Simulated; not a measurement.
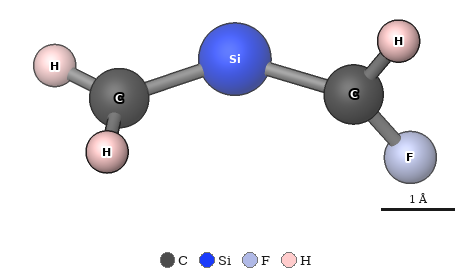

**Figure 1.** The structure as given in the input (ball-and-stick view, seen on its broad side). Bond lengths as drawn: C–F 1.34 Å, C–H 1.10 to 1.11 Å and C–Si 1.73 to 1.80 Å.

## Run report: C₂H₃FSi, geometry relaxation

System: C₂H₃FSi.
Method: RKS PBE0-D4/def2-TZVP.

**Log**
```
Functional definition: PBE0
  name "PBE0"
  cite "Adamo & Barone, J. Chem. Phys. 110, 6158 (1999) doi:10.1063/1.478522"
  cite "Perdew, Burke & Ernzerhof, Phys. Rev. Lett. 77, 3865 (1996) doi:10.1103/PhysRevLett.77.3865"
  parent pbe
  parameter a = 0.25
  parameter kappa = 0.804
  parameter beta = 0.06672455060314922
  exchange = (1 - a)*pbe_x(kappa = kappa, mu = beta*pi^2/3) + a*exact_x
  correlation = pbe_c(beta = beta)
916 factors; their error is unknown
mean field evaluation 1: about -12696.7548 eV, gradient 6.3e1 eV
mean field evaluation 2: about -12676.5842 eV, gradient 9.5e1 eV
mean field evaluation 4: about -12706.7034 eV, gradient 6.6e0 eV
mean field evaluation 8: about -12706.8214 eV, gradient 1.8e-1 eV
mean field evaluation 16: about -12706.8592 eV, gradient 3.5e-3 eV
mean field -12706.85920548 eV, -466.9684627828 hartree, gradient 6.9e-5 eV, S^2 0.000000; 0 other end points of the search recorded, 0 dependent functions left out
the calculation of the forces begins
reference -12706.85923211 eV, -466.9684637615 hartree; 19, 19 occupied and 129, 129 virtual orbitals, 916 factors
relax step   1: F+E_penalty+E_count = -12706.96331054 eV  Δ(F+E_penalty+E_count) = +0.000e0 eV  max|allowed force component| = 6.345e-1 eV/Å  Δτ_max = 0.0000 Å  (30 SCF iters, accepted)
these checks for a lower state are left out or cut short: starts, cluster_reference, orbital_swaps, neighbouring_geometries, increment
916 factors; their error is unknown
mean field -12706.88635459 eV, -466.9694604942 hartree, gradient 1.4e-5 eV, S^2 0.000000; 0 other end points of the search recorded, 0 dependent functions left out
[... from here on the field's lines of each further geometry are left out, up to the last ...]
relax step   2: F+E_penalty+E_count = -12706.99079237 eV  Δ(F+E_penalty+E_count) = -2.748e-2 eV  max|allowed force component| = 3.478e-1 eV/Å  Δτ_max = 0.0313 Å  (34 SCF iters, accepted)
relax step   3: F+E_penalty+E_count = -12707.00075798 eV  Δ(F+E_penalty+E_count) = -9.966e-3 eV  max|allowed force component| = 1.814e-1 eV/Å  Δτ_max = 0.0300 Å  (35 SCF iters, accepted)
relax step   4: F+E_penalty+E_count = -12707.00330471 eV  Δ(F+E_penalty+E_count) = -2.547e-3 eV  max|allowed force component| = 1.255e-1 eV/Å  Δτ_max = 0.0172 Å  (35 SCF iters, accepted)
relax step   5: F+E_penalty+E_count = -12707.00486084 eV  Δ(F+E_penalty+E_count) = -1.556e-3 eV  max|allowed force component| = 9.467e-2 eV/Å  Δτ_max = 0.0098 Å  (36 SCF iters, accepted)
relax step   6: F+E_penalty+E_count = -12707.00856882 eV  Δ(F+E_penalty+E_count) = -3.708e-3 eV  max|allowed force component| = 1.321e-1 eV/Å  Δτ_max = 0.0480 Å  (34 SCF iters, accepted)
relax step   7: F+E_penalty+E_count = -12707.01047366 eV  Δ(F+E_penalty+E_count) = -1.905e-3 eV  max|allowed force component| = 9.366e-2 eV/Å  Δτ_max = 0.0816 Å  (33 SCF iters, accepted)
relax step   8: F+E_penalty+E_count = -12707.01213198 eV  Δ(F+E_penalty+E_count) = -1.658e-3 eV  max|allowed force component| = 6.702e-2 eV/Å  Δτ_max = 0.0359 Å  (33 SCF iters, accepted)
relax step   9: F+E_penalty+E_count = -12707.01229533 eV  Δ(F+E_penalty+E_count) = -1.634e-4 eV  max|allowed force component| = 7.795e-2 eV/Å  Δτ_max = 0.0047 Å  (34 SCF iters, accepted)
relax step  10: F+E_penalty+E_count = -12707.01219324 eV  Δ(F+E_penalty+E_count) = +1.021e-4 eV  max|allowed force component| = 4.680e-2 eV/Å  Δτ_max = 0.0098 Å  (34 SCF iters, rejected (line search))
relax step  11: F+E_penalty+E_count = -12707.01251337 eV  Δ(F+E_penalty+E_count) = -2.180e-4 eV  max|allowed force component| = 2.228e-2 eV/Å  Δτ_max = 0.0049 Å  (34 SCF iters, accepted)
relax step  12: F+E_penalty+E_count = -12707.01262703 eV  Δ(F+E_penalty+E_count) = -1.137e-4 eV  max|allowed force component| = 2.519e-2 eV/Å  Δτ_max = 0.0224 Å  (34 SCF iters, accepted)
relax step  13: F+E_penalty+E_count = -12707.01265729 eV  Δ(F+E_penalty+E_count) = -3.027e-5 eV  max|allowed force component| = 2.202e-2 eV/Å  Δτ_max = 0.0035 Å  (34 SCF iters, accepted)
relax step  14: F+E_penalty+E_count = -12707.01267303 eV  Δ(F+E_penalty+E_count) = -1.574e-5 eV  max|allowed force component| = 8.959e-3 eV/Å  Δτ_max = 0.0019 Å  (36 SCF iters, accepted)
the calculation of the forces begins
reference -12706.90877525 eV, -466.9702844383 hartree; 19, 19 occupied and 129, 129 virtual orbitals, 916 factors
relax step  15: F+E_penalty+E_count = -12707.01268044 eV  Δ(F+E_penalty+E_count) = -7.412e-6 eV  max|allowed force component| = 3.062e-3 eV/Å  Δτ_max = 0.0013 Å  (36 SCF iters, accepted)
916 factors; their error is unknown
mean field evaluation 128: about -12706.7673 eV, gradient 6.3e0 eV
```

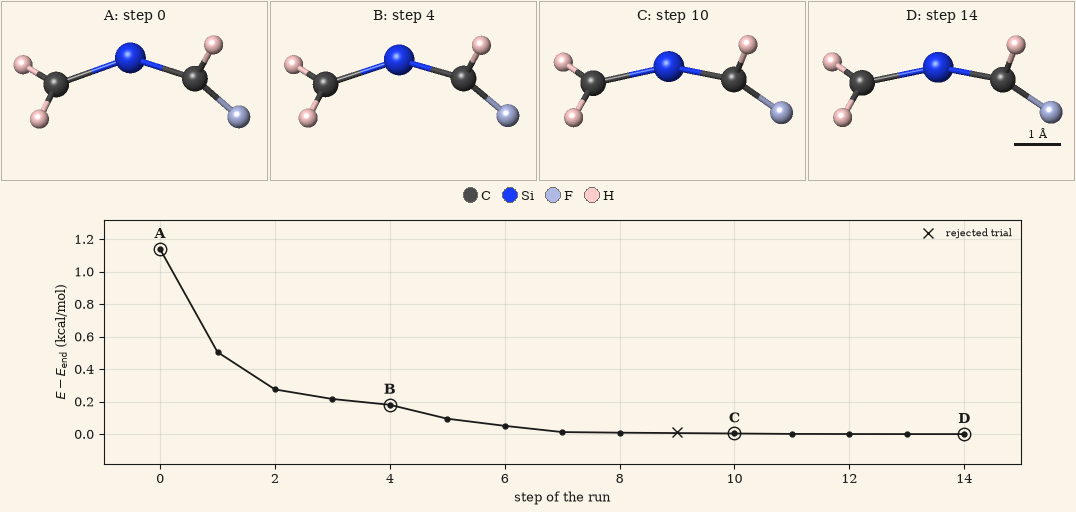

**Figure 2.** Frames of the relaxation (ball-and-stick view, seen at a tilt) above the curves, on which the letters mark them (the first geometry is step 0 here and step 1 in the log).

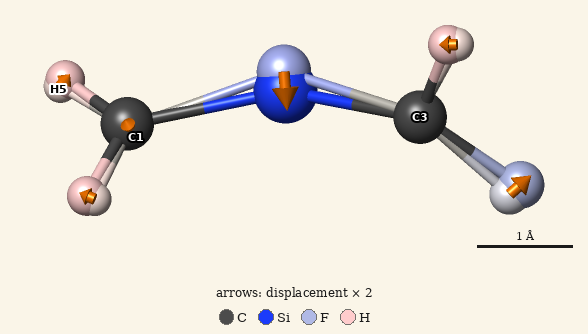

**Figure 3.** Start (faint) and end (solid) with the displacements as orange arrows, magnified 2 times (ball-and-stick view, seen at a tilt). The two geometries are laid on each other by the best rigid fit. Si2 moves most after the best rigid fit: 0.21 Å. Largest moves by element: Si 0.21 Å, F 0.15 Å, H 0.10 Å, C 0.06 Å. Among the contacts that change: Si2–C3 1.800 → 1.761 Å, C1–Si2 1.728 → 1.700 Å, C3–H7 1.113 → 1.091 Å, C1–H5 1.100 → 1.082 Å. Among the angles that change: C1–Si2–C3 132.8° → 139.8°. After 14 geometry steps the energy has fallen by 1.14 kcal/mol. The largest force component goes from 0.63 to 0.0031 eV/Å. The line search rejected the trial step at point 9 (counted from 0) and went back. (Atoms are counted from 1 in the order of the input.)

```
mean field -12706.90874883 eV, -466.9702834673 hartree, gradient 2.5e-5 eV, S^2 0.000000; 1 other end points of the search recorded, 0 dependent functions left out
the calculation of the forces begins
reference -12706.90877525 eV, -466.9702844383 hartree; 19, 19 occupied and 129, 129 virtual orbitals, 916 factors
Total energy: -12707.01270687 eV, -466.9741038547 hartree
Atom 0 at    -1.065583     1.244346    -0.313550 Å, force     0.002436    -0.001824    -0.003062 eV/Å
Atom 1 at    -0.037274    -0.089766    -0.542970 Å, force    -0.001025     0.002268    -0.001224 eV/Å
Atom 2 at     1.043284    -1.129513     0.379684 Å, force    -0.001305    -0.000844     0.001692 eV/Å
Atom 3 at     0.844407    -2.440518     0.533277 Å, force     0.001526     0.001373     0.000162 eV/Å
Atom 4 at    -1.495314     1.768183    -1.157014 Å, force    -0.000543     0.000054     0.002400 eV/Å
Atom 5 at    -1.396377     1.535643     0.676304 Å, force     0.000346    -0.000520     0.000378 eV/Å
Atom 6 at     2.106856    -0.888375     0.424268 Å, force    -0.001435    -0.000506    -0.000346 eV/Å
Dipole moment:     0.112406     0.112990    -0.064988 e Å
```

**Trajectory as extended XYZ (Å, eV, eV/Å), 15 frames, from step=1 to step=15**
```
7
Properties=species:S:1:pos:R:3:forces:R:3 step=1 energy=-12706.96331
C    -1.1060    1.1962   -0.3270    0.1196  -0.0641  -0.0501
Si    0.0988    0.0057   -0.6697   -0.2766   0.1811   0.5026
C     1.0599   -1.0978    0.3788    0.2301   0.0693  -0.1379
F     0.7268   -2.3749    0.6016    0.1327   0.4117  -0.1241
H    -1.5715    1.7834   -1.1318    0.2668  -0.3289   0.4407
H    -1.3716    1.4545    0.7105    0.1618  -0.1421  -0.5764
H     2.1637   -0.9671    0.4377   -0.6345  -0.1269  -0.0548
7
Properties=species:S:1:pos:R:3:forces:R:3 step=2 energy=-12706.99079
C    -1.1112    1.1823   -0.3244    0.2111  -0.0468  -0.0795
Si    0.0922    0.0040   -0.6442   -0.2130   0.1676   0.3215
C     1.0497   -1.0855    0.4016    0.1510  -0.0839  -0.3478
F     0.7384   -2.3713    0.5728   -0.0112   0.1132   0.0744
H    -1.5534    1.7646   -1.1280    0.0386  -0.0980   0.1206
H    -1.3574    1.4683    0.6967    0.0081  -0.0758  -0.1649
H     2.1417   -0.9625    0.4254   -0.1846   0.0237   0.0757
7
Properties=species:S:1:pos:R:3:forces:R:3 step=3 energy=-12707.00076
C    -1.0863    1.1988   -0.3219    0.0299  -0.1009  -0.0696
Si    0.0937    0.0115   -0.6385   -0.0361  -0.0410   0.1814
C     1.0533   -1.0840    0.3849   -0.0221  -0.0211  -0.1594
F     0.7273   -2.3606    0.5827   -0.0209   0.0303   0.0036
H    -1.5578    1.7486   -1.1229   -0.0090   0.0666  -0.0410
H    -1.3675    1.4511    0.6921    0.0046   0.0271   0.0411
H     2.1373   -0.9654    0.4237    0.0536   0.0389   0.0439
7
Properties=species:S:1:pos:R:3:forces:R:3 step=4 energy=-12707.00331
C    -1.0969    1.1882   -0.3223    0.0154   0.0440  -0.0562
Si    0.0802    0.0018   -0.6353    0.0757  -0.1098   0.1255
C     1.0544   -1.0885    0.3727   -0.0939   0.0143  -0.0417
F     0.7345   -2.3641    0.5843    0.0013  -0.0004  -0.0249
H    -1.5447    1.7597   -1.1220   -0.0428   0.0212  -0.0417
H    -1.3624    1.4572    0.6915   -0.0157   0.0082   0.0518
H     2.1349   -0.9543    0.4311    0.0600   0.0225  -0.0128
7
Properties=species:S:1:pos:R:3:forces:R:3 step=5 energy=-12707.00486
C    -1.0951    1.1923   -0.3217   -0.0022   0.0478  -0.0593
Si    0.0776   -0.0009   -0.6264    0.0255  -0.0629   0.0947
C     1.0544   -1.0916    0.3728   -0.0272   0.0104  -0.0166
F     0.7388   -2.3692    0.5772   -0.0039  -0.0179  -0.0159
H    -1.5475    1.7557   -1.1260   -0.0136   0.0078  -0.0144
H    -1.3631    1.4663    0.6909   -0.0107  -0.0017   0.0274
H     2.1350   -0.9525    0.4332    0.0322   0.0165  -0.0159
7
Properties=species:S:1:pos:R:3:forces:R:3 step=6 energy=-12707.00857
C    -1.0924    1.2087   -0.3197   -0.0260   0.0406  -0.0481
Si    0.0602   -0.0144   -0.5838   -0.1138   0.0904  -0.0061
C     1.0580   -1.1044    0.3754    0.1321  -0.0036   0.0396
F     0.7604   -2.3900    0.5578   -0.0161  -0.0769   0.0092
H    -1.5440    1.7511   -1.1423    0.0522  -0.0390   0.0521
H    -1.3805    1.4975    0.6854    0.0111  -0.0209  -0.0358
H     2.1383   -0.9485    0.4272   -0.0395   0.0095  -0.0110
7
Properties=species:S:1:pos:R:3:forces:R:3 step=7 energy=-12707.01047
C    -1.0734    1.2374   -0.3169   -0.0280  -0.0143   0.0235
Si   -0.0006   -0.0594   -0.5534    0.0111  -0.0015   0.0036
C     1.0563   -1.1188    0.3771   -0.0937  -0.0499   0.0253
F     0.8074   -2.4185    0.5620    0.0289   0.0407  -0.0445
H    -1.5031    1.7753   -1.1511   -0.0036  -0.0182  -0.0092
H    -1.4140    1.5037    0.6774    0.0426   0.0273  -0.0147
H     2.1275   -0.9197    0.4050    0.0426   0.0159   0.0159
7
Properties=species:S:1:pos:R:3:forces:R:3 step=8 energy=-12707.01213
C    -1.0756    1.2415   -0.3170   -0.0257   0.0162   0.0614
Si   -0.0143   -0.0675   -0.5334    0.0184  -0.0234  -0.0090
C     1.0539   -1.1275    0.3800   -0.0523  -0.0328   0.0007
F     0.8254   -2.4357    0.5361    0.0216   0.0670  -0.0119
H    -1.5084    1.7646   -1.1599    0.0204  -0.0184   0.0121
H    -1.4030    1.5338    0.6754    0.0149  -0.0047  -0.0522
H     2.1221   -0.9091    0.4188    0.0026  -0.0039  -0.0011
7
Properties=species:S:1:pos:R:3:forces:R:3 step=9 energy=-12707.01230
C    -1.0767    1.2374   -0.3164   -0.0048   0.0246   0.0456
Si   -0.0150   -0.0698   -0.5369   -0.0124   0.0115  -0.0299
C     1.0509   -1.1251    0.3806   -0.0118  -0.0779   0.0096
F     0.8257   -2.4336    0.5361    0.0155   0.0456   0.0006
H    -1.5041    1.7651   -1.1581   -0.0030  -0.0063  -0.0073
H    -1.3995    1.5320    0.6760    0.0009  -0.0025  -0.0254
H     2.1187   -0.9059    0.4187    0.0157   0.0050   0.0067
7
Properties=species:S:1:pos:R:3:forces:R:3 step=10 energy=-12707.01219 accepted=F
C    -1.0731    1.2407   -0.3126   -0.0024  -0.0014   0.0107
Si   -0.0194   -0.0727   -0.5424   -0.0233  -0.0091  -0.0086
C     1.0468   -1.1287    0.3756    0.0130   0.0128   0.0465
F     0.8352   -2.4355    0.5373   -0.0401  -0.0394  -0.0164
H    -1.5010    1.7619   -1.1583   -0.0038   0.0132   0.0052
H    -1.4004    1.5367    0.6777    0.0097  -0.0099  -0.0258
H     2.1119   -0.9023    0.4227    0.0468   0.0338  -0.0116
7
Properties=species:S:1:pos:R:3:forces:R:3 step=11 energy=-12707.01251
C    -1.0737    1.2401   -0.3147   -0.0010   0.0023   0.0206
Si   -0.0184   -0.0722   -0.5395   -0.0067  -0.0058  -0.0109
C     1.0491   -1.1270    0.3797   -0.0111  -0.0223   0.0071
F     0.8304   -2.4350    0.5361   -0.0023   0.0110  -0.0036
H    -1.5027    1.7639   -1.1580   -0.0021   0.0046  -0.0054
H    -1.4004    1.5336    0.6762    0.0021   0.0001  -0.0106
H     2.1158   -0.9034    0.4200    0.0212   0.0101   0.0027
7
Properties=species:S:1:pos:R:3:forces:R:3 step=12 energy=-12707.01263
C    -1.0676    1.2436   -0.3131    0.0225  -0.0194  -0.0107
Si   -0.0346   -0.0873   -0.5428   -0.0003   0.0060   0.0041
C     1.0451   -1.1295    0.3782   -0.0252   0.0118   0.0107
F     0.8417   -2.4393    0.5351    0.0060  -0.0047  -0.0058
H    -1.4949    1.7679   -1.1569   -0.0099   0.0054  -0.0079
H    -1.3985    1.5353    0.6761   -0.0016   0.0025   0.0139
H     2.1088   -0.8908    0.4233    0.0086  -0.0015  -0.0043
7
Properties=species:S:1:pos:R:3:forces:R:3 step=13 energy=-12707.01266
C    -1.0646    1.2454   -0.3130    0.0106  -0.0220  -0.0133
Si   -0.0367   -0.0894   -0.5425   -0.0113   0.0124  -0.0003
C     1.0435   -1.1295    0.3800    0.0003   0.0031  -0.0016
F     0.8439   -2.4403    0.5328    0.0019  -0.0061   0.0027
H    -1.4955    1.7667   -1.1570   -0.0029   0.0093  -0.0056
H    -1.3976    1.5359    0.6759   -0.0013   0.0042   0.0154
H     2.1071   -0.8888    0.4237    0.0027  -0.0007   0.0028
7
Properties=species:S:1:pos:R:3:forces:R:3 step=14 energy=-12707.01267
C    -1.0661    1.2442   -0.3134    0.0090  -0.0078  -0.0060
Si   -0.0367   -0.0892   -0.5425   -0.0056   0.0064  -0.0002
C     1.0434   -1.1297    0.3799   -0.0013   0.0019  -0.0004
F     0.8443   -2.4407    0.5322    0.0007  -0.0016   0.0025
H    -1.4960    1.7672   -1.1572   -0.0011   0.0026   0.0007
H    -1.3959    1.5369    0.6762   -0.0023  -0.0011   0.0040
H     2.1069   -0.8887    0.4249    0.0006  -0.0005  -0.0006
7
Properties=species:S:1:pos:R:3:forces:R:3 step=15 energy=-12707.01268
C    -1.0656    1.2443   -0.3135    0.0024  -0.0018  -0.0031
Si   -0.0373   -0.0898   -0.5430   -0.0010   0.0023  -0.0012
C     1.0433   -1.1295    0.3797   -0.0013  -0.0008   0.0017
F     0.8444   -2.4405    0.5333    0.0015   0.0014   0.0002
H    -1.4953    1.7682   -1.1570   -0.0005   0.0001   0.0024
H    -1.3964    1.5356    0.6763    0.0003  -0.0005   0.0004
H     2.1069   -0.8884    0.4243   -0.0014  -0.0005  -0.0003
```

The run was set up as follows.

**Input file**
```yaml
crystal:
  periodic: [false, false, false]
  atoms:
    - {symbol: C, position_ang: [-1.106019, 1.196171, -0.326953]}
    - {symbol: Si, position_ang: [0.098770, 0.005651, -0.669715]}
    - {symbol: C, position_ang: [1.059932, -1.097807, 0.378767]}
    - {symbol: F, position_ang: [0.726751, -2.374900, 0.601611]}
    - {symbol: H, position_ang: [-1.571514, 1.783415, -1.131829]}
    - {symbol: H, position_ang: [-1.371616, 1.454534, 0.710452]}
    - {symbol: H, position_ang: [2.163696, -0.967064, 0.437665]}
basis:
  gaussian: {orbitals: def2-TZVP}
hamiltonian: {xc: pbe0, dispersion: d4}
relax: {f_tol: 0.005, max_steps: 200}
```

Run as:
```bash
dft run in.yaml --threads 2 --pin off --events-out ev --progress --plain --max-ram 4352MiB
```

**Key numbers**

| quantity | value |
| --- | --- |
| outcome | converged |
| total energy | −12707.0127 eV |
| mean-field energy | −12706.9088 eV |
| dispersion energy | −0.1039 eV |
| SCF solution under orbital rotations | stable |
| largest force (length of the vector) at the end | 0.004 eV/Å |
| dipole moment | 0.83 D |
| hardware | 2 threads of Arm Neoverse V2, 95 GiB of memory available, shared host |
| wall time | 33 s (CPU time 62 s) |
| peak memory | 0.26 GiB |
